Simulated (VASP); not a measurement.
Single-point calculation, with input and output: LiCl

- system: LiCl (4 atoms in the cell)
- method: DFT, plane waves, PAW, settings varied from a PBE run (VASP 6.6.1)

The structure derives from a Materials Project entry. The geometry comes from this level: r2SCAN (a point of a series of strains).

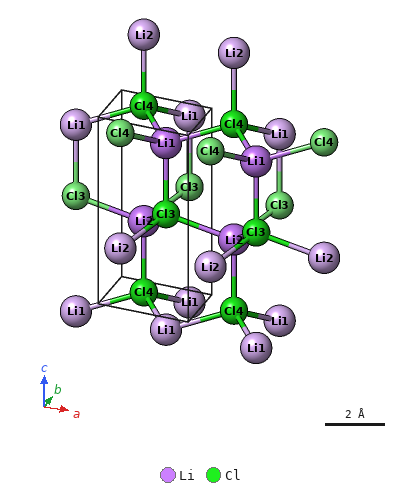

Figure 1. The structure as given in the input (ball-and-stick view of the cell of the calculation, repeated 2 × 1 × 1, seen slightly off an axis; neighbours outside the cell are drawn fainter; atoms are numbered from 1 in the order of the input). An atom can appear more than once, as a periodic image. Near neighbours in the periodic cell (some may lie outside the picture): Li has 4 Cl at 2.49 to 2.50 Å; Cl has 4 Li at 2.49 to 2.50 Å.

### INCAR
```
ENCUT = 520.000000
SIGMA = 0.020000
EDIFF = 1.00e-07
PREC = Accurate
IBRION = -1
ISIF = 2
ISMEAR = -1
NBANDS = 18
NELM = 120
NSW = 0
LASPH = .TRUE.
LCHARG = .FALSE.
LWAVE = .FALSE.
LREAL = .FALSE.
METAGGA = RSCAN
```

### KPOINTS
```
KPOINTS created by Atomic Simulation Environment
0
Gamma
12 12 4
0 0 0
```

### POSCAR
```
Li Cl
 1.0000000000000000
     4.1040023739063267    0.0000000000288674    0.0000000000000000
    -2.0520011869781634    3.5541703129800877    0.0000000000000000
     0.0000000000000000    0.0000000000000000    6.5620748064000001
 Li  Cl
   2   2
Cartesian
  2.0520011869448300  1.1847234376792739  5.7612636568398505
 -0.0000000000166667  2.3694468753296802  2.4802262536398501
  2.0520011869448300  1.1847234376792739  3.2615957640349564
 -0.0000000000166667  2.3694468753296802  6.5426331672349560
```

Run as:
```bash
mpirun -np 1 vasp_std
```

### OSZICAR
```
N       E                     dE             d eps       ncg     rms          rms(c)
DAV:   1     0.116699125295E+03    0.11670E+03   -0.88119E+03  2052   0.106E+03
DAV:   2    -0.170367617310E+02   -0.13374E+03   -0.12838E+03  2550   0.233E+02
DAV:   3    -0.335932387739E+02   -0.16556E+02   -0.16478E+02  3428   0.715E+01
DAV:   4    -0.343368481442E+02   -0.74361E+00   -0.73975E+00  3102   0.155E+01
DAV:   5    -0.343878621210E+02   -0.51014E-01   -0.51002E-01  3192   0.339E+00    0.330E+00
DAV:   6    -0.304979588652E+02    0.38899E+01   -0.79113E-01  2606   0.592E+00    0.317E+00
DAV:   7    -0.304968609573E+02    0.10979E-02   -0.22757E-01  2542   0.251E+00    0.172E+00
DAV:   8    -0.305158963286E+02   -0.19035E-01   -0.11146E-02  2448   0.795E-01    0.555E-01
DAV:   9    -0.305202838237E+02   -0.43875E-02   -0.80199E-03  2318   0.639E-01    0.141E-01
DAV:  10    -0.305210966487E+02   -0.81283E-03   -0.91103E-04  3216   0.207E-01    0.470E-02
DAV:  11    -0.305215204175E+02   -0.42377E-03   -0.19332E-04  2232   0.955E-02    0.141E-02
DAV:  12    -0.305215342045E+02   -0.13787E-04   -0.22386E-05  3028   0.291E-02    0.894E-03
DAV:  13    -0.305215193069E+02    0.14898E-04   -0.22509E-06  2598   0.893E-03    0.249E-03
DAV:  14    -0.305215060664E+02    0.13241E-04   -0.29214E-07  3018   0.363E-03    0.160E-03
DAV:  15    -0.305215026975E+02    0.33689E-05   -0.34041E-08  1702   0.171E-03    0.705E-04
DAV:  16    -0.305215038372E+02   -0.11397E-05   -0.18516E-08  1308   0.841E-04    0.274E-04
DAV:  17    -0.305215049109E+02   -0.10736E-05   -0.24735E-09  1194   0.446E-04    0.852E-05
DAV:  18    -0.305215057333E+02   -0.82241E-06   -0.91145E-10  1148   0.270E-04    0.372E-05
DAV:  19    -0.305215053098E+02    0.42346E-06   -0.21201E-10  1138   0.144E-04    0.302E-05
DAV:  20    -0.305215054387E+02   -0.12891E-06   -0.83660E-11  1118   0.660E-05    0.450E-06
DAV:  21    -0.305215054190E+02    0.19701E-07   -0.34790E-11  1108   0.438E-05
   1 F= -.30521505E+02 E0= -.30521505E+02  d E =-.213138E-12
```

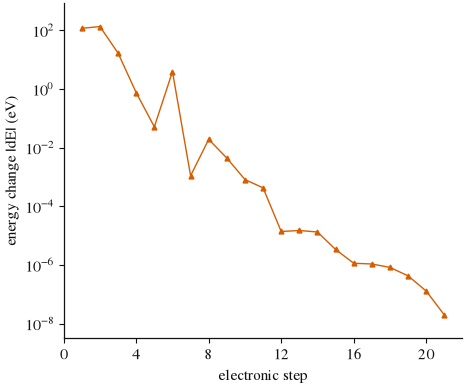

Figure 2. Convergence of the self-consistent field: energy change |dE| against the electronic step. It takes 21 electronic steps. The density is held fixed in the first few steps, and dE rises again when its update begins.

### Parts of OUTCAR
```
k-points           NKPTS =     57   k-points in BZ     NKDIM =     57   number of bands    NBANDS=     18

   NELECT =      20.0000    total number of electrons

   dimension x,y,z NGX =    32 NGY =   32 NGZ =   50
   dimension x,y,z NGXF=    64 NGYF=   64 NGZF=  100

  energy-cutoff  :      520.00
  volume of cell :       95.72
      direct lattice vectors                 reciprocal lattice vectors
     4.104002374  0.000000000  0.000000000     0.243664576  0.140679809  0.000000000
    -2.052001187  3.554170313  0.000000000    -0.000000000  0.281359618  0.000000000
     0.000000000  0.000000000  6.562074806     0.000000000  0.000000000  0.152390826

 k-points in reciprocal lattice and weights: KPOINTS created by Atomic Simulation Env
   0.00000000  0.00000000  0.00000000       0.002
   0.08333333 -0.00000000  0.00000000       0.010
   0.16666667  0.00000000  0.00000000       0.010
   0.25000000  0.00000000  0.00000000       0.010
   0.33333333  0.00000000  0.00000000       0.010
   0.41666667  0.00000000  0.00000000       0.010
   0.50000000  0.00000000  0.00000000       0.005
   0.08333333  0.08333333  0.00000000       0.010
   0.16666667  0.08333333  0.00000000       0.021
   0.25000000  0.08333333  0.00000000       0.021
   0.33333333  0.08333333  0.00000000       0.021
   0.41666667  0.08333333  0.00000000       0.021
   0.16666667  0.16666667  0.00000000       0.010
   0.25000000  0.16666667  0.00000000       0.021
   0.33333333  0.16666667  0.00000000       0.021
   0.41666667  0.16666667  0.00000000       0.010
   0.25000000  0.25000000  0.00000000       0.010
   0.33333333  0.25000000  0.00000000       0.021
   0.33333333  0.33333333  0.00000000       0.003
   0.00000000  0.00000000  0.25000000       0.003
   0.08333333 -0.00000000  0.25000000       0.021
   0.16666667  0.00000000  0.25000000       0.021
   0.25000000  0.00000000  0.25000000       0.021
   0.33333333  0.00000000  0.25000000       0.021
   0.41666667  0.00000000  0.25000000       0.021
   0.50000000  0.00000000  0.25000000       0.010
   0.08333333  0.08333333  0.25000000       0.021
   0.16666667  0.08333333  0.25000000       0.042
   0.25000000  0.08333333  0.25000000       0.042
   0.33333333  0.08333333  0.25000000       0.042
   0.41666667  0.08333333  0.25000000       0.042
   0.16666667  0.16666667  0.25000000       0.021
   0.25000000  0.16666667  0.25000000       0.042
   0.33333333  0.16666667  0.25000000       0.042
   0.41666667  0.16666667  0.25000000       0.021
   0.25000000  0.25000000  0.25000000       0.021
   0.33333333  0.25000000  0.25000000       0.042
   0.33333333  0.33333333  0.25000000       0.007
   0.00000000  0.00000000  0.50000000       0.002
   0.08333333 -0.00000000  0.50000000       0.010
   0.16666667  0.00000000  0.50000000       0.010
   0.25000000  0.00000000  0.50000000       0.010
   0.33333333  0.00000000  0.50000000       0.010
   0.41666667  0.00000000  0.50000000       0.010
   0.50000000  0.00000000  0.50000000       0.005
   0.08333333  0.08333333  0.50000000       0.010
   0.16666667  0.08333333  0.50000000       0.021
   0.25000000  0.08333333  0.50000000       0.021
   0.33333333  0.08333333  0.50000000       0.021
   0.41666667  0.08333333  0.50000000       0.021
   0.16666667  0.16666667  0.50000000       0.010
   0.25000000  0.16666667  0.50000000       0.021
   0.33333333  0.16666667  0.50000000       0.021
   0.41666667  0.16666667  0.50000000       0.010
   0.25000000  0.25000000  0.50000000       0.010
   0.33333333  0.25000000  0.50000000       0.021
   0.33333333  0.33333333  0.50000000       0.003

 E-fermi :  -1.9008

 k-point     1 :       0.0000    0.0000    0.0000
  band No.  band energies     occupation
      1     -46.8917      2.00000
      2     -46.8910      2.00000
      3     -15.4135      2.00000
      4     -15.1932      2.00000
      5      -4.0504      2.00000
      6      -2.7136      2.00000
      7      -2.7136      2.00000
      8      -2.4565      2.00000
      9      -2.4564      2.00000
     10      -2.3898      2.00000
     11       3.7369      0.00000
     12       6.1216      0.00000
     13       8.1559      0.00000
     14       8.1563      0.00000
     15       8.3972      0.00000
     16       8.6718      0.00000
     17       9.0221      0.00000
     18       9.0226      0.00000

 k-point     2 :       0.0833   -0.0000    0.0000
  band No.  band energies     occupation
      1     -46.8917      2.00000
      2     -46.8910      2.00000
      3     -15.4024      2.00000
      4     -15.1885      2.00000
      5      -4.0194      2.00000
      6      -2.7956      2.00000
      7      -2.7463      2.00000
      8      -2.5507      2.00000
      9      -2.4684      2.00000
     10      -2.4060      2.00000
     11       3.8883      0.00000
     12       6.2703      0.00000
     13       8.0609      0.00000
     14       8.2017      0.00000
     15       8.2621      0.00000
     16       8.7626      0.00000
     17       9.0599      0.00000
     18       9.1427      0.00000

 k-point     3 :       0.1667    0.0000    0.0000
  band No.  band energies     occupation
      1     -46.8916      2.00000
      2     -46.8909      2.00000
      3     -15.3712      2.00000
      4     -15.1762      2.00000
      5      -3.9303      2.00000
      6      -3.0179      2.00000
      7      -2.8300      2.00000
      8      -2.7821      2.00000
      9      -2.5044      2.00000
     10      -2.4552      2.00000
     11       4.2893      0.00000
     12       6.6295      0.00000
     13       7.6945      0.00000
     14       7.9742      0.00000
     15       8.5120      0.00000
     16       8.8764      0.00000
     17       9.1331      0.00000
     18       9.4652      0.00000

 k-point     4 :       0.2500    0.0000    0.0000
  band No.  band energies     occupation
      1     -46.8914      2.00000
      2     -46.8908      2.00000
      3     -15.3262      2.00000
      4     -15.1611      2.00000
      5      -3.7985      2.00000
      6      -3.3084      2.00000
      7      -3.0532      2.00000
      8      -2.9352      2.00000
      9      -2.5577      2.00000
     10      -2.5380      2.00000
     11       4.8168      0.00000
     12       6.8684      0.00000
     13       7.1613      0.00000
     14       8.0908      0.00000
     15       8.6683      0.00000
     16       8.8224      0.00000
     17       9.1622      0.00000
     18       9.9256      0.00000

 k-point     5 :       0.3333    0.0000    0.0000
  band No.  band energies     occupation
      1     -46.8912      2.00000
      2     -46.8908      2.00000
      3     -15.2767      2.00000
      4     -15.1495      2.00000
      5      -3.7139      2.00000
      6      -3.5062      2.00000
      7      -3.2921      2.00000
      8      -3.0329      2.00000
      9      -2.6513      2.00000
     10      -2.6132      2.00000
     11       5.3237      0.00000
     12       6.6308      0.00000
     13       6.8641      0.00000
     14       8.3505      0.00000
     15       8.6057      0.00000
     16       8.9072      0.00000
     17       9.3443      0.00000
     18      10.3006      0.00000

 [... the levels of 51 k-points are left out ...]

 k-point    57 :       0.3333    0.3333    0.5000
  band No.  band energies     occupation
      1     -46.8909      2.00000
      2     -46.8909      2.00000
      3     -15.1666      2.00000
      4     -15.1666      2.00000
      5      -3.6191      2.00000
      6      -3.6191      2.00000
      7      -3.5093      2.00000
      8      -3.5093      2.00000
      9      -2.7195      2.00000
     10      -2.7195      2.00000
     11       6.7272      0.00000
     12       6.7272      0.00000
     13       6.7486      0.00000
     14       6.7486      0.00000
     15       9.2968      0.00000
     16       9.2968      0.00000
     17      10.3960      0.00000
     18      10.3960      0.00000

  Total       -1.9917718     -1.9917718     -1.9674370     -0.0000000     -0.0000000      0.0000000
  in kB      -33.3398124    -33.3398124    -32.9324766     -0.0000000     -0.0000000      0.0000000
  external PRESSURE =     -33.2040338 kB  Pullay stress =       0.0000000 kB

 POSITION                                       TOTAL-FORCE (eV/Angst)
 -----------------------------------------------------------------------------------
      2.05200      1.18472      5.76126         0.000000     -0.000000     -0.034112
     -0.00000      2.36945      2.48023        -0.000000      0.000000     -0.034112
      2.05200      1.18472      3.26160         0.000000      0.000000      0.034112
     -0.00000      2.36945      6.54263         0.000000      0.000000      0.034112
 -----------------------------------------------------------------------------------
    total drift:                                0.000000      0.000000     -0.131267

  FREE ENERGIE OF THE ION-ELECTRON SYSTEM (eV)
  ---------------------------------------------------
  free  energy   TOTEN  =       -30.5215054190 eV

  energy  without entropy=      -30.5215054190  energy(sigma->0) =      -30.52150542
```

### Results in brief

| quantity | value |
| --- | --- |
| outcome | converged |
| space group (tolerance 0.01 Å) | P6₃mc (186) |
| electrons treated | 20 |
| free energy | −30.5215 eV |
| Fermi energy | −1.901 eV |
| band gap | 6.13 eV |
| pressure | −3.32 GPa |
| largest force (length of the vector) | 0.034 eV/Å |
| hardware | 1 CPU thread, shared host |
| wall time | 4.5 min |
| peak memory | 0.26 GiB |

### Notes

Settings chosen away from the usual ones: METAGGA = RSCAN; GGA = null.

Hardware used: one MPI rank of Intel Xeon Platinum 8488C. The machine was shared with other jobs.
